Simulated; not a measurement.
# SnO₂: electron bands

SnO₂ (space group Pnnm, No. 58); a = 4.788 Å, b = 4.867 Å and c = 3.241 Å. These bands were taken from an LDA calculation with spin–orbit coupling by the program (a plane-wave cutoff of 420 eV and 4 × 4 × 6 k-points). Dots are the computed points. Zero is the top of the valence band.

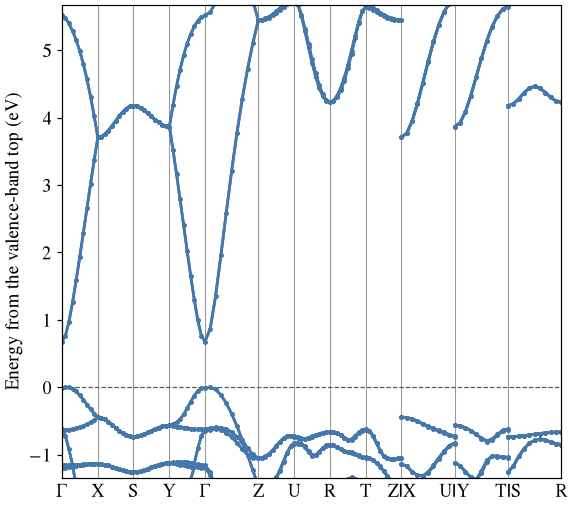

**Where on the path does the valence band peak?** Between Γ and X (about 20 % of the way from Γ). Another maximum, between Γ and Z (about 10 % of the way from Γ), lies only 4 meV lower.

**Where is the bottom of the conduction band?** At Γ.

**Is the gap on this path direct, and how large is it?** Indirect, 0.68 eV; the smallest vertical gap is 0.69 eV.

LDA as a rule gives too small a gap, so the measured one is probably larger. This is not the usual form of SnO₂, which has the space group P4₂/mnm.

The run (SCF and bands, LDA, spin-orbit, SnO2, 6 atoms, k-mesh 4×4×6, cutoff 420 eV) took 42 s on 4 threads of Arm Neoverse V1, shared host.
